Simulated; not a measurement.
**Single-point calculation, with input and output: C$_{3}$H$_{10}$AlN (charge +5)**

System: C$_{3}$H$_{10}$AlN, charge +5, multiplicity 2.
Method: UKS PBEsol-d4/6-31++G**.

Some settings of this run were made unusual or wrong on purpose. The geometry comes from this level: PBE0-D4/def2-TZVP.

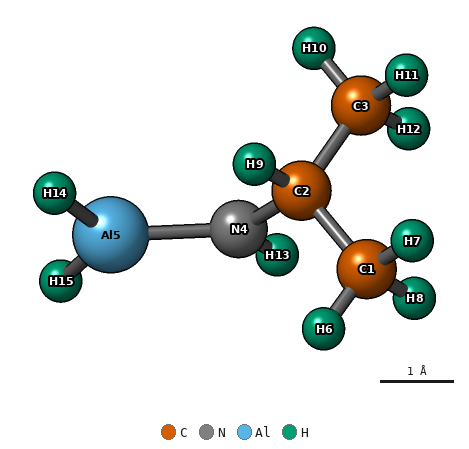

The input geometry (ball-and-stick view, seen at a tilt; atoms are numbered from 1 in the order of the input). Sticks mark near contacts. Bond lengths as drawn: Al–H 1.58 Å, Al–N 1.77 Å, C–C 1.52 Å, C–H 1.09 to 1.10 Å, C–N 1.45 Å and H–N 1.01 Å.

## The input
```yaml
crystal:
  periodic: [false, false, false]
  atoms:
    - {symbol: C, position_ang: [-0.394127, -1.431825, -0.824475]}
    - {symbol: C, position_ang: [0.281770, -0.313032, -0.043440]}
    - {symbol: C, position_ang: [1.462763, 0.256571, -0.817541]}
    - {symbol: N, position_ang: [-0.664847, 0.726667, 0.321099]}
    - {symbol: Al, position_ang: [-1.158312, 1.255561, 1.933783]}
    - {symbol: H, position_ang: [-1.217620, -1.861051, -0.250523]}
    - {symbol: H, position_ang: [0.312188, -2.229449, -1.069275]}
    - {symbol: H, position_ang: [-0.802759, -1.047003, -1.764700]}
    - {symbol: H, position_ang: [0.663794, -0.737050, 0.893685]}
    - {symbol: H, position_ang: [1.965533, 1.033898, -0.238947]}
    - {symbol: H, position_ang: [2.190982, -0.521291, -1.061725]}
    - {symbol: H, position_ang: [1.122374, 0.702721, -1.757865]}
    - {symbol: H, position_ang: [-1.060047, 1.168264, -0.499203]}
    - {symbol: H, position_ang: [-0.501710, 0.521059, 3.174945]}
    - {symbol: H, position_ang: [-2.221785, 2.425262, 2.033681]}
basis:
  gaussian: {orbitals: "6-31++G**"}
total_charge: 5
magnetization: {spin_polarized: true, initial_magnetization: 1}
hamiltonian: {xc: {name: PBEsol}, dispersion: d4}
```

Machine: 4 threads of Arm Neoverse V1, 23 GiB of memory available, shared host.

Launch command:
```bash
dft run in.yaml --threads 4 --pin off --events-out ev --progress --plain --max-ram 10444MiB
```

## Output
```
Functional definition: PBEsol
  name "PBEsol"
  cite "Perdew et al., Phys. Rev. Lett. 100, 136406 (2008) doi:10.1103/PhysRevLett.100.136406"
  cite "Perdew, Burke & Ernzerhof, Phys. Rev. Lett. 77, 3865 (1996) doi:10.1103/PhysRevLett.77.3865"
  parent pbesol
  exchange = pbesol_x
  correlation = pbesol_c
1635 factors; their error is unknown
mean field evaluation 1: about -11103.2642 eV, gradient 1.3e2 eV
mean field evaluation 2: about -9908.3934 eV, gradient 3.2e2 eV
mean field evaluation 4: about -10757.6774 eV, gradient 1.9e2 eV
mean field evaluation 8: about -11201.1118 eV, gradient 3.7e1 eV
mean field evaluation 16: about -11214.9038 eV, gradient 1.7e-1 eV
mean field evaluation 32: about -11184.2967 eV, gradient 5.5e1 eV
mean field evaluation 64: about -11214.5473 eV, gradient 1.5e0 eV
mean field evaluation 96: about -11214.8128 eV, gradient 4.9e-6 eV
mean field evaluation 128: about -11208.6838 eV, gradient 1.7e1 eV
mean field evaluation 160: about -11213.2676 eV, gradient 3.8e0 eV
mean field evaluation 192: about -11214.5956 eV, gradient 3.1e-1 eV
mean field evaluation 224: about -11214.6962 eV, gradient 1.1e-5 eV
mean field -11214.81275886 eV, -412.1367672150 hartree, gradient 4.9e-6 eV, S^2 2.497530; 12 other end points of the search recorded, 0 dependent functions left out
reference -11214.81288661 eV, -412.1367719097 hartree; 22, 21 occupied and 137, 138 virtual orbitals, 1635 factors
Total energy: -11214.87021546 eV, -412.1388787060 hartree
```

## What the run reported

| quantity | value |
| --- | --- |
| outcome | converged |
| total energy | −11214.8702 eV |
| mean-field energy | −11214.8129 eV |
| dispersion energy | −0.0573 eV |
| ⟨S²⟩ | 2.498 |
| SCF solution under orbital rotations | stable |
| wall time | 36 s (CPU time 2.3 min) |
| peak memory | 0.56 GiB |

The input was spoiled on purpose: charge. The program still converged, but the numbers can't be taken as results for the intended system. ⟨S²⟩ is 2.50 against 0.75 for a pure state: the solution is spin-contaminated.
